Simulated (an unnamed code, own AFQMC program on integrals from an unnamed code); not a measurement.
**C3H10GaN (singlet): AFQMC on the coupled-cluster ladder, def2-SVP**

Aim: compute C3H10GaN (singlet) with auxiliary-field quantum Monte Carlo on the same integrals as coupled cluster, and set the energies side by side.

Program: unnamed code, Gaussian basis, and an in-house AFQMC program on its integrals; all values are calculated. Level of theory: def2-SVP, frozen cores. These are calculated values, not measurements.

To be run: CCSD(T) on RHF; CCSD(T) on RHF; PBE (unrestricted); MP2 on RHF; PBE (unrestricted); r2SCAN (unrestricted); r2SCAN (unrestricted); PBE0 (unrestricted); B3LYP (unrestricted); wB97M-V (unrestricted); PBE0 (unrestricted); B2PLYP (unrestricted); B3LYP (unrestricted); wB97M-V (unrestricted); B2PLYP (unrestricted); Phaseless AFQMC, CISD trial on RHF; UHF.

17 further runs of the same task are left out: 2 that didn't finish, 15 set aside as unsound or not needed.

## (1) The system

The geometry is a PBE0/def2-SVP stationary point (not a proven minimum). No spin-orbit coupling is included. The filled d shell of Ga may be among the frozen orbitals whatever the setting's name suggests; the logs give the count.

15 atoms, charge 0, spin multiplicity 1.

Atoms are counted from 1 here; the program's logs count them from 0.

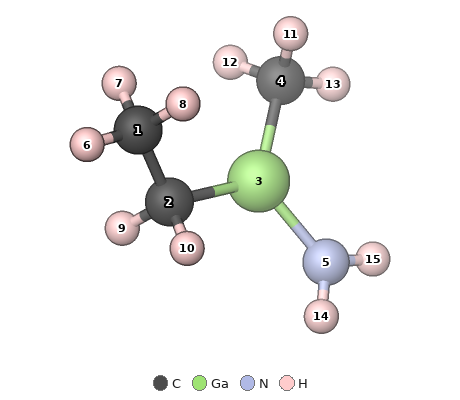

The geometry (carbon dark grey, gallium green, nitrogen light blue, hydrogen pink); atoms are numbered from 1 in the order of the file.

## (2) CCSD(T) on RHF

in.yaml reads:

```yaml
crystal:
  periodic: [false, false, false]
  atoms:
    - {symbol: C, position_ang: [1.146323, -0.426180, 1.844204]}
    - {symbol: C, position_ang: [1.321814, 0.245046, 0.483811]}
    - {symbol: Ga, position_ang: [-0.291690, 0.265476, -0.662970]}
    - {symbol: C, position_ang: [-1.757003, -1.050724, -0.608701]}
    - {symbol: N, position_ang: [-0.432041, 1.614585, -1.879114]}
    - {symbol: H, position_ang: [2.083760, -0.443871, 2.425560]}
    - {symbol: H, position_ang: [0.809640, -1.471078, 1.746126]}
    - {symbol: H, position_ang: [0.395692, 0.090579, 2.464282]}
    - {symbol: H, position_ang: [2.113825, -0.268145, -0.091804]}
    - {symbol: H, position_ang: [1.677211, 1.283000, 0.602468]}
    - {symbol: H, position_ang: [-2.235714, -1.054880, 0.383700]}
    - {symbol: H, position_ang: [-1.374465, -2.068601, -0.786147]}
    - {symbol: H, position_ang: [-2.530199, -0.837735, -1.361660]}
    - {symbol: H, position_ang: [0.248513, 2.355625, -1.995827]}
    - {symbol: H, position_ang: [-1.197366, 1.716304, -2.534729]}
basis:
  gaussian: {orbitals: def2-SVP}
magnetization: {spin_polarized: false}
correlation: {method: ccsd_t, electrons: outside_noble_gas, hamiltonian_folder: ham}
```

Command:

```sh
> dft run in.yaml --threads 1 --pin off --events-out ev --progress --plain --max-ram 16896MiB --backend cuda --devices 0, --max-vram 18GiB
```

What it wrote:

```text
Functional definition: HF
  name "HF"
  cite "Fock, Z. Phys. 61, 126 (1930) doi:10.1007/BF01340294"
  parent pbe
  exchange = exact_x
  correlation = 0
1426 factors; integrals over basis functions are off by at most 1.1e-3 eV
mean field evaluation 1: about -57051.4478 eV, gradient 4.3e1 eV
mean field evaluation 2: about -57051.4503 eV, gradient 4.3e1 eV
mean field evaluation 4: about -57055.9696 eV, gradient 4.0e0 eV
mean field evaluation 8: about -57056.0226 eV, gradient 2.1e-4 eV
mean field evaluation 16: about -57056.0202 eV, gradient 2.1e-1 eV
mean field -57056.02256642 eV, -2096.7701553549 hartree, gradient 1.1e-6 eV, S^2 0.000000; 0 other end points of the search recorded, 0 dependent functions left out
18 core orbitals not correlated: weight in the atoms' cores, before any rotation towards them, 0.923 or more for the frozen orbitals, at most 0.078 for the correlated occupied ones
reference -57056.02256642 eV, -2096.7701553549 hartree; 15, 15 occupied and 105, 105 virtual orbitals, 1426 factors
second order -18.47202645 eV of doubles, -0.00000000 eV of singles
cycle   1  -19.58399080 eV  change    -1.1e0 eV  update   9.2e-2
cycle   2  -20.07888707 eV  change   -4.9e-1 eV  update   2.8e-2
cycle   3  -20.17878186 eV  change   -1.0e-1 eV  update   1.4e-2
cycle   4  -20.17951786 eV  change   -7.4e-4 eV  update   4.5e-3
cycle   5  -20.17874835 eV  change    7.7e-4 eV  update   2.1e-3
cycle   6  -20.17836013 eV  change    3.9e-4 eV  update   6.9e-4
cycle   7  -20.17817044 eV  change    1.9e-4 eV  update   2.0e-4
cycle   8  -20.17815988 eV  change    1.1e-5 eV  update   6.1e-5
cycle   9  -20.17814693 eV  change    1.3e-5 eV  update   1.6e-5
perturbative correction -0.57322413 eV, -0.0210655982 hartree
Total energy: -57076.77393748 eV, -2097.5327541755 hartree
```

Wall time 2 s (1 × NVIDIA H100 80GB HBM3 with 1 thread of AMD EPYC 7R13 (Zen 3), shared host); peak host memory 0.76 GiB.

From the report: correlation -20.7514 eV; T1 0.011; largest double amplitude 0.04.

This run also writes the integrals to the folder ham.

## (3) CCSD(T) on RHF

in.yaml, as its differences from that of step 2:

```diff
@@ -19,4 +19,4 @@
 basis:
-  gaussian: {orbitals: def2-SVP}
+  gaussian: {orbitals: def2-TZVPP}
 magnetization: {spin_polarized: false}
-correlation: {method: ccsd_t, electrons: outside_noble_gas, hamiltonian_folder: ham}
+correlation: {method: ccsd_t, electrons: outside_noble_gas}
```

Same command.

What it wrote, cut to the lines that bear on the results:

```text
Functional definition: HF
  name "HF"
  cite "Fock, Z. Phys. 61, 126 (1930) doi:10.1007/BF01340294"
  parent pbe
[...]
1825 factors; integrals over basis functions are off by at most 1.1e-3 eV
[...]
mean field -57068.16240964 eV, -2097.2162863645 hartree, gradient 2.5e-6 eV, S^2 0.000000; 0 other end points of the search recorded, 0 dependent functions left out
18 core orbitals not correlated: weight in the atoms' cores, before any rotation towards them, 0.892 or more for the frozen orbitals, at most 0.111 for the correlated occupied ones
reference -57068.16240964 eV, -2097.2162863645 hartree; 15, 15 occupied and 279, 279 virtual orbitals, 1825 factors
second order -22.68156249 eV of doubles, -0.00000000 eV of singles
cycle   1  -23.47061823 eV  change   -7.9e-1 eV  update   9.2e-2
[...]
cycle   9  -24.09094871 eV  change    3.7e-8 eV  update   1.9e-5
perturbative correction -0.92285842 eV, -0.0339144213 hartree
Total energy: -57093.17621677 eV, -2098.1355268214 hartree
```

Run time: 3.5 s. Hardware: 1 × NVIDIA H100 80GB HBM3 with 1 thread of AMD EPYC 7R13 (Zen 3), shared host; peak host memory 0.83 GiB.

From the report: correlation -25.0138 eV; T1 0.010; largest double amplitude 0.02.

## (4) PBE (unrestricted)

in.yaml, as its differences from that of step 3:

```diff
@@ -19,4 +19,5 @@
 basis:
-  gaussian: {orbitals: def2-TZVPP}
-magnetization: {spin_polarized: false}
-correlation: {method: ccsd_t, electrons: outside_noble_gas}
+  gaussian: {orbitals: def2-SVP}
+magnetization: {spin_polarized: true, initial_magnetization: 0}
+hamiltonian: {xc: {name: PBE}}
+output: {orbitals: {seedname: orbitals}}
```

Command:

```sh
> dft run in.yaml --threads 1 --pin off --events-out ev --progress --plain --max-ram 5632MiB --backend cpu
```

What it wrote:

```text
Functional definition: PBE
  name "PBE"
  cite "Perdew, Burke & Ernzerhof, Phys. Rev. Lett. 77, 3865 (1996) doi:10.1103/PhysRevLett.77.3865"
  parent pbe
  parameter kappa = 0.804
  parameter beta = 0.06672455060314922
  exchange = pbe_x(kappa = kappa, mu = beta*pi^2/3)
  correlation = pbe_c(beta = beta)
1581 factors; their error is unknown
mean field evaluation 1: about -57093.3707 eV, gradient 7.5e1 eV
mean field evaluation 2: about -57033.2119 eV, gradient 1.2e2 eV
mean field evaluation 4: about -57117.7137 eV, gradient 1.0e1 eV
mean field evaluation 8: about -57118.2170 eV, gradient 1.8e-1 eV
mean field evaluation 16: about -57118.1496 eV, gradient 1.2e-3 eV
mean field -57118.14960854 eV, -2099.0532820415 hartree, gradient 5.9e-5 eV, S^2 0.000000; 0 other end points of the search recorded, 0 dependent functions left out
reference -57118.14965081 eV, -2099.0532835950 hartree; 33, 33 occupied and 105, 105 virtual orbitals, 1581 factors
Total energy: -57118.14965081 eV, -2099.0532835950 hartree
```

Run time: 6 s. Hardware: 1 thread of AMD EPYC 7R13 (Zen 3), shared host; peak memory 0.73 GiB.

From the report: ⟨S²⟩ of the determinant 0.000 (pure singlet: 0.00).

## (5) MP2 on RHF

in.yaml, as its differences from that of step 4:

```diff
@@ -19,5 +19,4 @@
 basis:
-  gaussian: {orbitals: def2-SVP}
-magnetization: {spin_polarized: true, initial_magnetization: 0}
-hamiltonian: {xc: {name: PBE}}
-output: {orbitals: {seedname: orbitals}}
+  gaussian: {orbitals: "def2-QZVPP.json"}
+magnetization: {spin_polarized: false}
+correlation: {method: mp2, electrons: outside_noble_gas}
```

Command:

```sh
> dft run in.yaml --threads 1 --pin off --events-out ev --progress --plain --max-ram 16896MiB --backend cuda --devices 0, --max-vram 18GiB
```

What it wrote:

```text
Functional definition: HF
  name "HF"
  cite "Fock, Z. Phys. 61, 126 (1930) doi:10.1007/BF01340294"
  parent pbe
  exchange = exact_x
  correlation = 0
3708 factors; integrals over basis functions are off by at most 1.0e-3 eV
mean field evaluation 1: about -57063.0175 eV, gradient 5.3e1 eV
mean field evaluation 2: about -57063.1003 eV, gradient 5.3e1 eV
mean field evaluation 4: about -57069.4084 eV, gradient 5.3e0 eV
mean field evaluation 8: about -57069.4898 eV, gradient 4.5e-1 eV
mean field -57069.49033952 eV, -2097.2650868876 hartree, gradient 1.5e-6 eV, S^2 0.000000; 0 other end points of the search recorded, 0 dependent functions left out
18 core orbitals not correlated: weight in the atoms' cores, before any rotation towards them, 0.885 or more for the frozen orbitals, at most 0.117 for the correlated occupied ones
reference -57069.49033952 eV, -2097.2650868876 hartree; 15, 15 occupied and 584, 584 virtual orbitals, 3708 factors
second order -24.13659436 eV of doubles, -0.00000000 eV of singles
Total energy: -57093.62693389 eV, -2098.1520903701 hartree
```

Run time: 7 s. Hardware: 1 × NVIDIA H100 80GB HBM3 with 1 thread of AMD EPYC 7R13 (Zen 3), shared host; peak host memory 1.2 GiB.

## (6) PBE (unrestricted)

in.yaml, as its differences from that of step 5:

```diff
@@ -19,4 +19,5 @@
 basis:
-  gaussian: {orbitals: "def2-QZVPP.json"}
-magnetization: {spin_polarized: false}
-correlation: {method: mp2, electrons: outside_noble_gas}
+  gaussian: {orbitals: def2-TZVP}
+magnetization: {spin_polarized: true, initial_magnetization: 0}
+hamiltonian: {xc: {name: PBE}}
+output: {orbitals: {seedname: orbitals}}
```

The command is unchanged.

What it wrote:

```text
Functional definition: PBE
  name "PBE"
  cite "Perdew, Burke & Ernzerhof, Phys. Rev. Lett. 77, 3865 (1996) doi:10.1103/PhysRevLett.77.3865"
  parent pbe
  parameter kappa = 0.804
  parameter beta = 0.06672455060314922
  exchange = pbe_x(kappa = kappa, mu = beta*pi^2/3)
  correlation = pbe_c(beta = beta)
1503 factors; their error is unknown
mean field evaluation 1: about -57099.2890 eV, gradient 8.8e1 eV
mean field evaluation 2: about -57024.8209 eV, gradient 1.4e2 eV
mean field evaluation 4: about -57128.8606 eV, gradient 1.9e1 eV
mean field evaluation 8: about -57130.3952 eV, gradient 2.9e-1 eV
mean field evaluation 16: about -57130.3510 eV, gradient 1.2e-3 eV
mean field -57130.35104221 eV, -2099.5016764584 hartree, gradient 2.3e-5 eV, S^2 0.000000; 0 other end points of the search recorded, 0 dependent functions left out
reference -57130.35109235 eV, -2099.5016783010 hartree; 33, 33 occupied and 199, 199 virtual orbitals, 1503 factors
Total energy: -57130.35109235 eV, -2099.5016783010 hartree
```

Run time: 1.8 s. Hardware: 1 × NVIDIA H100 80GB HBM3 with 1 thread of AMD EPYC 7R13 (Zen 3), shared host; peak host memory 0.83 GiB.

From the report: ⟨S²⟩ of the determinant 0.000 (pure singlet: 0.00).

## (7) r2SCAN (unrestricted)

in.yaml, as its differences from that of step 6:

```diff
@@ -19,5 +19,4 @@
 basis:
-  gaussian: {orbitals: def2-TZVP}
+  gaussian: {orbitals: def2-SVP}
 magnetization: {spin_polarized: true, initial_magnetization: 0}
-hamiltonian: {xc: {name: PBE}}
-output: {orbitals: {seedname: orbitals}}
+hamiltonian: {xc: {name: r2SCAN}}
```

Command:

```sh
> dft run in.yaml --threads 1 --pin off --events-out ev --progress --plain --max-ram 5632MiB --backend cpu
```

What it wrote:

```text
Functional definition: r2SCAN
  name "r2SCAN"
  cite "Furness, Kaplan, Ning, Perdew & Sun, J. Phys. Chem. Lett. 11, 8208 (2020) doi:10.1021/acs.jpclett.0c02405"
  cite "Furness, Kaplan, Ning, Perdew & Sun, J. Phys. Chem. Lett. 11, 9248 (2020) doi:10.1021/acs.jpclett.0c03077"
  parent r2scan
  parameter k0 = 0.174
  parameter k1 = 0.065
  parameter a1 = 4.9479
  exchange = r2scan_x(k0 = k0, k1 = k1, a1 = a1)
  correlation = r2scan_c
1581 factors; their error is unknown
mean field evaluation 1: about -57109.7810 eV, gradient 6.7e1 eV
mean field evaluation 2: about -57073.9043 eV, gradient 1.0e2 eV
mean field evaluation 4: about -57129.5027 eV, gradient 5.9e0 eV
mean field evaluation 8: about -57129.6165 eV, gradient 2.1e-1 eV
mean field evaluation 16: about -57129.6167 eV, gradient 4.7e-5 eV
mean field -57129.61673145 eV, -2099.4746910359 hartree, gradient 4.7e-5 eV, S^2 0.000000; 0 other end points of the search recorded, 0 dependent functions left out
reference -57129.61674601 eV, -2099.4746915706 hartree; 33, 33 occupied and 105, 105 virtual orbitals, 1581 factors
Total energy: -57129.61674601 eV, -2099.4746915706 hartree
```

Run time: 12 s. Hardware: 1 thread of AMD EPYC 7R13 (Zen 3), shared host; peak memory 0.73 GiB.

From the report: ⟨S²⟩ of the determinant 0.000 (pure singlet: 0.00).

## (8) r2SCAN (unrestricted)

in.yaml, as its differences from that of step 7:

```diff
@@ -19,3 +19,3 @@
 basis:
-  gaussian: {orbitals: def2-SVP}
+  gaussian: {orbitals: def2-TZVP}
 magnetization: {spin_polarized: true, initial_magnetization: 0}
```

Command:

```sh
> dft run in.yaml --threads 1 --pin off --events-out ev --progress --plain --max-ram 16896MiB --backend cuda --devices 0, --max-vram 18GiB
```

What it wrote:

```text
Functional definition: r2SCAN
  name "r2SCAN"
  cite "Furness, Kaplan, Ning, Perdew & Sun, J. Phys. Chem. Lett. 11, 8208 (2020) doi:10.1021/acs.jpclett.0c02405"
  cite "Furness, Kaplan, Ning, Perdew & Sun, J. Phys. Chem. Lett. 11, 9248 (2020) doi:10.1021/acs.jpclett.0c03077"
  parent r2scan
  parameter k0 = 0.174
  parameter k1 = 0.065
  parameter a1 = 4.9479
  exchange = r2scan_x(k0 = k0, k1 = k1, a1 = a1)
  correlation = r2scan_c
1503 factors; their error is unknown
mean field evaluation 1: about -57116.5380 eV, gradient 7.8e1 eV
mean field evaluation 2: about -57073.1914 eV, gradient 1.2e2 eV
mean field evaluation 4: about -57141.3143 eV, gradient 9.7e0 eV
mean field evaluation 8: about -57141.7541 eV, gradient 2.0e-1 eV
mean field evaluation 16: about -57141.7057 eV, gradient 8.0e-4 eV
mean field -57141.70574068 eV, -2099.9189539306 hartree, gradient 4.5e-5 eV, S^2 0.000000; 0 other end points of the search recorded, 0 dependent functions left out
reference -57141.70575732 eV, -2099.9189545422 hartree; 33, 33 occupied and 199, 199 virtual orbitals, 1503 factors
Total energy: -57141.70575732 eV, -2099.9189545422 hartree
```

Wall time 2.5 s (1 × NVIDIA H100 80GB HBM3 with 1 thread of AMD EPYC 7R13 (Zen 3), shared host); peak host memory 0.9 GiB.

From the report: ⟨S²⟩ of the determinant 0.000 (pure singlet: 0.00).

## (9) PBE0 (unrestricted)

in.yaml, as its differences from that of step 8:

```diff
@@ -21,2 +21,3 @@
 magnetization: {spin_polarized: true, initial_magnetization: 0}
-hamiltonian: {xc: {name: r2SCAN}}
+hamiltonian: {xc: {name: PBE0}}
+output: {orbitals: {seedname: orbitals}}
```

Launched as before.

What it wrote:

```text
Functional definition: PBE0
  name "PBE0"
  cite "Adamo & Barone, J. Chem. Phys. 110, 6158 (1999) doi:10.1063/1.478522"
  cite "Perdew, Burke & Ernzerhof, Phys. Rev. Lett. 77, 3865 (1996) doi:10.1103/PhysRevLett.77.3865"
  parent pbe
  parameter a = 0.25
  parameter kappa = 0.804
  parameter beta = 0.06672455060314922
  exchange = (1 - a)*pbe_x(kappa = kappa, mu = beta*pi^2/3) + a*exact_x
  correlation = pbe_c(beta = beta)
1548 factors; their error is unknown
mean field evaluation 1: about -57113.2539 eV, gradient 6.8e1 eV
mean field evaluation 2: about -57095.0430 eV, gradient 8.9e1 eV
mean field evaluation 4: about -57131.8975 eV, gradient 5.4e0 eV
mean field evaluation 8: about -57132.1988 eV, gradient 3.3e-1 eV
mean field evaluation 16: about -57132.1991 eV, gradient 3.5e-5 eV
mean field -57132.19913692 eV, -2099.5695926864 hartree, gradient 3.5e-5 eV, S^2 0.000000; 0 other end points of the search recorded, 0 dependent functions left out
reference -57132.19917403 eV, -2099.5695940502 hartree; 33, 33 occupied and 199, 199 virtual orbitals, 1548 factors
Total energy: -57132.19917403 eV, -2099.5695940502 hartree
```

It took 2.1 s on 1 × NVIDIA H100 80GB HBM3 with 1 thread of AMD EPYC 7R13 (Zen 3), shared host; peak host memory 0.85 GiB.

From the report: ⟨S²⟩ of the determinant 0.000 (pure singlet: 0.00).

## (10) B3LYP (unrestricted)

in.yaml, as its differences from that of step 9:

```diff
@@ -21,3 +21,2 @@
 magnetization: {spin_polarized: true, initial_magnetization: 0}
-hamiltonian: {xc: {name: PBE0}}
-output: {orbitals: {seedname: orbitals}}
+hamiltonian: {xc: {name: B3LYP}}
```

Launched as before.

What it wrote, cut to the lines that bear on the results:

```text
Functional definition: B3LYP
  name "B3LYP"
  cite "Stephens, Devlin, Chabalowski & Frisch, J. Phys. Chem. 98, 11623 (1994) doi:10.1021/j100096a001"
  cite "Becke, Phys. Rev. A 38, 3098 (1988) doi:10.1103/PhysRevA.38.3098"
  cite "Lee, Yang & Parr, Phys. Rev. B 37, 785 (1988) doi:10.1103/PhysRevB.37.785"
  cite "Vosko, Wilk & Nusair, Can. J. Phys. 58, 1200 (1980) doi:10.1139/p80-159"
[...]
1538 factors; their error is unknown
[...]
mean field -57146.61858485 eV, -2100.0994976240 hartree, gradient 1.2e-5 eV, S^2 0.000000; 0 other end points of the search recorded, 0 dependent functions left out
reference -57146.61890506 eV, -2100.0995093913 hartree; 33, 33 occupied and 199, 199 virtual orbitals, 1538 factors
Total energy: -57146.61890506 eV, -2100.0995093913 hartree
```

Run time: 1.7 s. Hardware: 1 × NVIDIA H100 80GB HBM3 with 1 thread of AMD EPYC 7R13 (Zen 3), shared host; peak host memory 0.85 GiB.

From the report: ⟨S²⟩ of the determinant 0.000 (pure singlet: 0.00).

## (11) wB97M-V (unrestricted)

in.yaml, as its differences from that of step 10:

```diff
@@ -21,2 +21,3 @@
 magnetization: {spin_polarized: true, initial_magnetization: 0}
-hamiltonian: {xc: {name: B3LYP}}
+hamiltonian: {xc: {name: wB97M-V}}
+output: {orbitals: {seedname: orbitals}}
```

The command is unchanged.

What it wrote, cut to the lines that bear on the results:

```text
Functional definition: wB97M-V
  name "wB97M-V"
  cite "Mardirossian & Head-Gordon, J. Chem. Phys. 144, 214110 (2016) doi:10.1063/1.4952647"
  cite "Becke, J. Chem. Phys. 107, 8554 (1997) doi:10.1063/1.475007"
  cite "Vydrov & Van Voorhis, J. Chem. Phys. 133, 244103 (2010) doi:10.1063/1.3521275"
  # Of w^i u^j: cxij and so on, Table III.
[...]
  gx(w, u) = 1 - cx + cx01*u + cx10*w
  gss(w, u) = css00 + css04*u^4 + css10*w + css20*w^2 + css43*w^4*u^3
  gos(w, u) = cos00 + cos10*w + (cos20 + cos21*u)*w^2 + (cos60 + cos61*u)*w^6
[...]
      + integral(e_c_pw_mod_opposite_spin*gos(b97_w_opposite, b97_u_opposite)) + vv10(b, c)
1538 factors; their error is unknown
436 factors; integrals over basis functions are off by at most 8.8e-6 eV
[...]
mean field -57139.31002394 eV, -2099.8309129645 hartree, gradient 8.4e-5 eV, S^2 0.000000; 0 other end points of the search recorded, 0 dependent functions left out
reference -57139.31008092 eV, -2099.8309150586 hartree; 33, 33 occupied and 199, 199 virtual orbitals, 1538 factors
Total energy: -57139.31008092 eV, -2099.8309150586 hartree
```

Wall time 3.8 s (1 × NVIDIA H100 80GB HBM3 with 1 thread of AMD EPYC 7R13 (Zen 3), shared host); peak host memory 1.1 GiB.

From the report: ⟨S²⟩ of the determinant 0.000 (pure singlet: 0.00).

## (12) PBE0 (unrestricted)

in.yaml, as its differences from that of step 11:

```diff
@@ -19,5 +19,5 @@
 basis:
-  gaussian: {orbitals: def2-TZVP}
+  gaussian: {orbitals: def2-SVP}
 magnetization: {spin_polarized: true, initial_magnetization: 0}
-hamiltonian: {xc: {name: wB97M-V}}
+hamiltonian: {xc: {name: PBE0}}
 output: {orbitals: {seedname: orbitals}}
```

Command:

```sh
> dft run in.yaml --threads 1 --pin off --events-out ev --progress --plain --max-ram 5632MiB --backend cpu
```

What it wrote:

```text
Functional definition: PBE0
  name "PBE0"
  cite "Adamo & Barone, J. Chem. Phys. 110, 6158 (1999) doi:10.1063/1.478522"
  cite "Perdew, Burke & Ernzerhof, Phys. Rev. Lett. 77, 3865 (1996) doi:10.1103/PhysRevLett.77.3865"
  parent pbe
  parameter a = 0.25
  parameter kappa = 0.804
  parameter beta = 0.06672455060314922
  exchange = (1 - a)*pbe_x(kappa = kappa, mu = beta*pi^2/3) + a*exact_x
  correlation = pbe_c(beta = beta)
1426 factors; integrals over basis functions are off by at most 1.1e-3 eV
mean field evaluation 1: about -57105.2020 eV, gradient 5.8e1 eV
mean field evaluation 2: about -57090.8945 eV, gradient 7.8e1 eV
mean field evaluation 4: about -57119.9576 eV, gradient 3.3e0 eV
mean field evaluation 8: about -57120.1903 eV, gradient 3.2e-1 eV
mean field evaluation 16: about -57120.1907 eV, gradient 5.0e-5 eV
mean field -57120.19067635 eV, -2099.1282898999 hartree, gradient 5.0e-5 eV, S^2 0.000000; 0 other end points of the search recorded, 0 dependent functions left out
reference -57120.19070880 eV, -2099.1282910924 hartree; 33, 33 occupied and 105, 105 virtual orbitals, 1426 factors
Total energy: -57120.19070880 eV, -2099.1282910924 hartree
```

Run time: 8 s. Hardware: 1 thread of AMD EPYC 7R13 (Zen 3), shared host; peak memory 0.73 GiB.

From the report: ⟨S²⟩ of the determinant 0.000 (pure singlet: 0.00).

[end of part 1 of 2]
